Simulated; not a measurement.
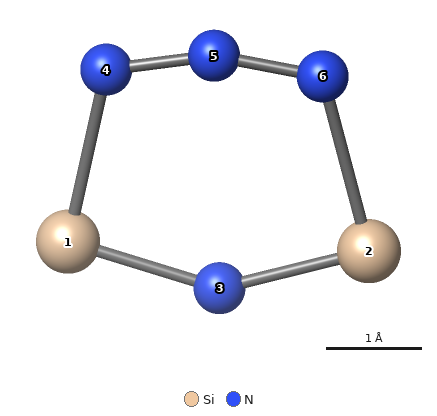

The structure as given in the input (ball-and-stick view, seen at a tilt; atoms are numbered from 1 in the order of the input).

## Geometry relaxation, with input and output: Si2N4

Si2N4, computed with RKS r2SCAN-D4/def2-SVP.

The geometry: GFN1-xTB start. Figures and captions count atoms from 1; the log counts them from 0 in places.

Input:
```yaml
crystal:
  periodic: [false, false, false]
  atoms:
    - {symbol: Si, position_ang: [-1.813700, 0.303150, -0.194450]}
    - {symbol: Si, position_ang: [0.655910, -1.730290, -0.065450]}
    - {symbol: N, position_ang: [-0.872720, -1.075140, -0.201360]}
    - {symbol: N, position_ang: [-0.251240, 1.515660, 0.099660]}
    - {symbol: N, position_ang: [0.758010, 0.933660, 0.172220]}
    - {symbol: N, position_ang: [1.523740, 0.052960, 0.189390]}
basis:
  gaussian: {orbitals: def2-SVP}
hamiltonian: {xc: r2scan, dispersion: d4}
scf: {omitted_lower_state_checks: [starts]}
output: {orbitals: {seedname: orbitals}}
relax: {f_tol: 0.02, max_steps: 100}
```

Run on 2 threads of Arm Neoverse V2, 23 GiB of memory available, shared host.

Launched with:
```bash
dft run in.yaml --threads 2 --pin off --events-out ev --progress --plain --max-ram 4352MiB
```

Log:
```
Functional definition: r2SCAN
  name "r2SCAN"
  cite "Furness, Kaplan, Ning, Perdew & Sun, J. Phys. Chem. Lett. 11, 8208 (2020) doi:10.1021/acs.jpclett.0c02405"
  cite "Furness, Kaplan, Ning, Perdew & Sun, J. Phys. Chem. Lett. 11, 9248 (2020) doi:10.1021/acs.jpclett.0c03077"
  parent r2scan
  parameter k0 = 0.174
  parameter k1 = 0.065
  parameter a1 = 4.9479
  exchange = r2scan_x(k0 = k0, k1 = k1, a1 = a1)
  correlation = r2scan_c
these checks for a lower state are left out or cut short: starts
1080 factors; their error is unknown
mean field evaluation 1: about -21686.1866 eV, gradient 7.7e1 eV
mean field evaluation 2: about -21608.8345 eV, gradient 1.5e2 eV
mean field evaluation 4: about -21697.4719 eV, gradient 2.4e1 eV
mean field evaluation 8: about -21699.1958 eV, gradient 1.2e0 eV
mean field evaluation 16: about -21699.1130 eV, gradient 2.3e-3 eV
mean field -21699.11301039 eV, -797.4276949449 hartree, gradient 3.8e-5 eV, S^2 0.000000; 0 other end points of the search recorded, 0 dependent functions left out
the calculation of the forces begins
reference -21699.11301873 eV, -797.4276952511 hartree; 28, 28 occupied and 64, 64 virtual orbitals, 1080 factors
relax step   1: F+E_penalty+E_count = -21699.17260632 eV  Δ(F+E_penalty+E_count) = +0.000e0 eV  max|allowed force component| = 1.616e0 eV/Å  Δτ_max = 0.0000 Å  (31 SCF iters, accepted)
these checks for a lower state are left out or cut short: starts, cluster_reference, orbital_swaps, neighbouring_geometries, increment
1080 factors; their error is unknown
mean field -21699.16531769 eV, -797.4296172024 hartree, gradient 1.3e-5 eV, S^2 0.000000; 0 other end points of the search recorded, 0 dependent functions left out
the calculation of the forces begins
reference -21699.16532598 eV, -797.4296175071 hartree; 28, 28 occupied and 64, 64 virtual orbitals, 1080 factors
relax step   2: F+E_penalty+E_count = -21699.22487288 eV  Δ(F+E_penalty+E_count) = -5.227e-2 eV  max|allowed force component| = 3.683e-1 eV/Å  Δτ_max = 0.0195 Å  (36 SCF iters, accepted)
these checks for a lower state are left out or cut short: starts, cluster_reference, orbital_swaps, neighbouring_geometries, increment
1080 factors; their error is unknown
mean field evaluation 32: about -21699.1791 eV, gradient 1.1e-3 eV
mean field -21699.17908153 eV, -797.4301230142 hartree, gradient 2.4e-5 eV, S^2 0.000000; 0 other end points of the search recorded, 0 dependent functions left out
the calculation of the forces begins
reference -21699.17908977 eV, -797.4301233170 hartree; 28, 28 occupied and 64, 64 virtual orbitals, 1080 factors
relax step   3: F+E_penalty+E_count = -21699.23861483 eV  Δ(F+E_penalty+E_count) = -1.374e-2 eV  max|allowed force component| = 2.567e-1 eV/Å  Δτ_max = 0.0198 Å  (34 SCF iters, accepted)
these checks for a lower state are left out or cut short: starts, cluster_reference, orbital_swaps, neighbouring_geometries, increment
1080 factors; their error is unknown
mean field -21699.18498999 eV, -797.4303401463 hartree, gradient 1.2e-5 eV, S^2 0.000000; 0 other end points of the search recorded, 0 dependent functions left out
the calculation of the forces begins
reference -21699.18499820 eV, -797.4303404480 hartree; 28, 28 occupied and 64, 64 virtual orbitals, 1080 factors
relax step   4: F+E_penalty+E_count = -21699.24451251 eV  Δ(F+E_penalty+E_count) = -5.898e-3 eV  max|allowed force component| = 1.180e-1 eV/Å  Δτ_max = 0.0187 Å  (33 SCF iters, accepted)
these checks for a lower state are left out or cut short: starts, cluster_reference, orbital_swaps, neighbouring_geometries, increment
1080 factors; their error is unknown
mean field -21699.18569064 eV, -797.4303658947 hartree, gradient 2.5e-5 eV, S^2 0.000000; 0 other end points of the search recorded, 0 dependent functions left out
the calculation of the forces begins
reference -21699.18569885 eV, -797.4303661963 hartree; 28, 28 occupied and 64, 64 virtual orbitals, 1080 factors
relax step   5: F+E_penalty+E_count = -21699.24518660 eV  Δ(F+E_penalty+E_count) = -6.741e-4 eV  max|allowed force component| = 9.123e-2 eV/Å  Δτ_max = 0.0088 Å  (35 SCF iters, accepted)
these checks for a lower state are left out or cut short: starts, cluster_reference, orbital_swaps, neighbouring_geometries, increment
1080 factors; their error is unknown
mean field -21699.18609060 eV, -797.4303805931 hartree, gradient 2.5e-5 eV, S^2 0.000000; 0 other end points of the search recorded, 0 dependent functions left out
the calculation of the forces begins
reference -21699.18609881 eV, -797.4303808947 hartree; 28, 28 occupied and 64, 64 virtual orbitals, 1080 factors
relax step   6: F+E_penalty+E_count = -21699.24559725 eV  Δ(F+E_penalty+E_count) = -4.106e-4 eV  max|allowed force component| = 1.060e-3 eV/Å  Δτ_max = 0.0036 Å  (36 SCF iters, accepted)
```

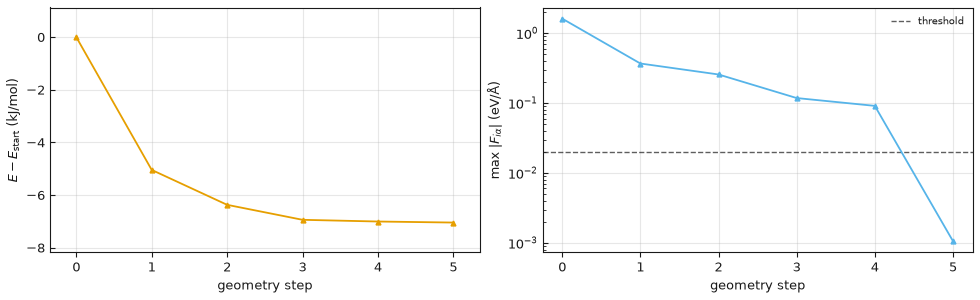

Progress of the relaxation, step by step (the first geometry is step 0 here and step 1 in the log).

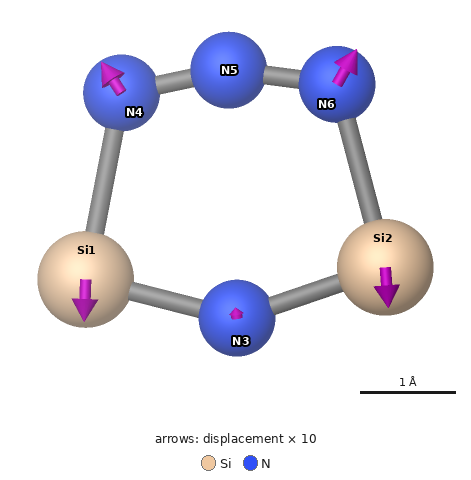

The starting structure with the displacements as pink arrows, magnified 10 times (ball-and-stick view, seen at a tilt). The two geometries are laid on each other by the best rigid fit. Si1 moves most after the best rigid fit: 0.045 Å. Largest moves by element: Si 0.045 Å, N 0.043 Å. Distances before and after: Si1–N4 1.999 → 2.073 Å, N4–N5 1.167 → 1.185 Å, Si1–N3 1.669 → 1.656 Å. Among the angles that change: Si1–N3–Si2 147.2° → 150.9°, N4–N5–N6 160.8° → 163.9°, Si2–N6–N5 112.7° → 110.0°. Over 5 geometry steps the energy falls by 7.04 kJ/mol. The largest force component goes from 1.6 to 0.0011 eV/Å. (Atoms are counted from 1 in the order of the input.)

```
these checks for a lower state are left out or cut short: starts
1080 factors; their error is unknown
mean field -21699.18609060 eV, -797.4303805931 hartree, gradient 2.6e-5 eV, S^2 0.000000; 0 other end points of the search recorded, 0 dependent functions left out
the calculation of the forces begins
reference -21699.18609881 eV, -797.4303808947 hartree; 28, 28 occupied and 64, 64 virtual orbitals, 1080 factors
Total energy: -21699.24560546 eV, -797.4325677236 hartree
Atom 0 at    -1.844341     0.270728    -0.201980 Å, force    -0.000848    -0.000598    -0.000230 eV/Å
Atom 1 at     0.630308    -1.764400    -0.073950 Å, force    -0.001060    -0.000323    -0.000045 eV/Å
Atom 2 at    -0.866634    -1.066216    -0.196949 Å, force     0.000671    -0.000263     0.000029 eV/Å
Atom 3 at    -0.246096     1.555330     0.102892 Å, force     0.000441     0.000161     0.000187 eV/Å
Atom 4 at     0.762473     0.938083     0.173292 Å, force     0.000847     0.000358     0.000144 eV/Å
Atom 5 at     1.564291     0.066475     0.196704 Å, force    -0.000051     0.000665    -0.000085 eV/Å
Dipole moment:    -0.044954    -0.055382    -0.010227 e Å
Checks for a lower state left out: starts
```

Trajectory as extended XYZ (Å, eV, eV/Å), 6 frames, from step=1 to step=6:
```
6
Properties=species:S:1:pos:R:3:forces:R:3 step=1 energy=-21699.17261
Si   -1.8137    0.3031   -0.1945   -0.2468  -0.4705  -0.0742
Si    0.6559   -1.7303   -0.0654   -0.4034  -0.3229  -0.0840
N    -0.8727   -1.0751   -0.2014    0.1982   0.2624   0.0564
N    -0.2512    1.5157    0.0997   -1.3859   1.3653  -0.0506
N     0.7580    0.9337    0.1722    0.2225   0.2552   0.0451
N     1.5237    0.0530    0.1894    1.6155  -1.0895   0.1073
6
Properties=species:S:1:pos:R:3:forces:R:3 step=2 energy=-21699.22487
Si   -1.8243    0.2946   -0.1970   -0.1301  -0.3683  -0.0490
Si    0.6496   -1.7404   -0.0687   -0.3321  -0.2008  -0.0600
N    -0.8710   -1.0720   -0.1990    0.1585   0.2002   0.0398
N    -0.2598    1.5310    0.0993    0.0230   0.3314   0.0318
N     0.7631    0.9389    0.1734   -0.0531  -0.0414  -0.0116
N     1.5424    0.0479    0.1921    0.3338   0.0790   0.0490
6
Properties=species:S:1:pos:R:3:forces:R:3 step=3 energy=-21699.23861
Si   -1.8343    0.2778   -0.2000   -0.0874  -0.0674  -0.0168
Si    0.6352   -1.7530   -0.0724   -0.0493  -0.0993  -0.0143
N    -0.8722   -1.0731   -0.1983    0.0989   0.1200   0.0225
N    -0.2539    1.5436    0.1008    0.1914   0.0967   0.0320
N     0.7708    0.9483    0.1752   -0.2111  -0.2567  -0.0477
N     1.5545    0.0564    0.1947    0.0576   0.2065   0.0243
6
Properties=species:S:1:pos:R:3:forces:R:3 step=4 energy=-21699.24451
Si   -1.8393    0.2725   -0.2015   -0.1180   0.0476  -0.0097
Si    0.6310   -1.7591   -0.0731    0.0698  -0.1067  -0.0014
N    -0.8637   -1.0626   -0.1963   -0.0452  -0.0557  -0.0102
N    -0.2491    1.5523    0.1027    0.0500  -0.0107   0.0042
N     0.7591    0.9339    0.1725    0.0632   0.0793   0.0144
N     1.5620    0.0630    0.1957   -0.0198   0.0462   0.0026
6
Properties=species:S:1:pos:R:3:forces:R:3 step=5 energy=-21699.24519
Si   -1.8479    0.2712   -0.2024    0.0912  -0.0676   0.0054
Si    0.6315   -1.7678   -0.0740   -0.0832   0.0763  -0.0038
N    -0.8670   -1.0667   -0.1971    0.0189   0.0248   0.0045
N    -0.2447    1.5568    0.1033   -0.0360   0.0038  -0.0042
N     0.7627    0.9384    0.1733   -0.0019  -0.0029  -0.0005
N     1.5654    0.0681    0.1969    0.0109  -0.0344  -0.0014
6
Properties=species:S:1:pos:R:3:forces:R:3 step=6 energy=-21699.24560
Si   -1.8443    0.2707   -0.2020   -0.0008  -0.0006  -0.0002
Si    0.6303   -1.7644   -0.0740   -0.0011  -0.0003   0.0000
N    -0.8666   -1.0662   -0.1969    0.0007  -0.0003   0.0000
N    -0.2461    1.5553    0.1029    0.0004   0.0002   0.0002
N     0.7625    0.9381    0.1733    0.0008   0.0004   0.0001
N     1.5643    0.0665    0.1967   -0.0001   0.0007  -0.0001
```

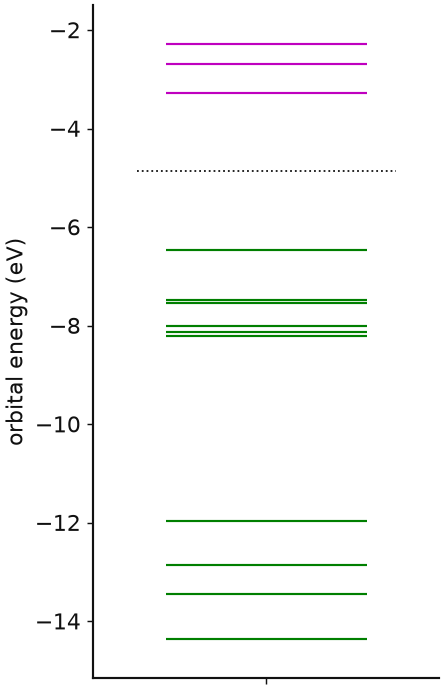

Orbital energies near the frontier; the dotted line parts filled from empty levels, and levels within 0.02 eV of each other stand side by side. Highest filled −6.46 eV, lowest empty −3.28 eV, 3.18 eV apart.

Key numbers:

| quantity | value |
| --- | --- |
| outcome | converged |
| total energy | −21699.2456 eV |
| mean-field energy | −21699.1861 eV |
| dispersion energy | −0.0595 eV |
| SCF solution under orbital rotations | stable |
| HOMO | −6.46 eV |
| LUMO | −3.28 eV |
| largest force (length of the vector) at the end | 0.001 eV/Å |
| dipole moment | 0.35 D |
| wall time | 18 s (CPU time 35 s) |
| peak memory | 0.15 GiB |
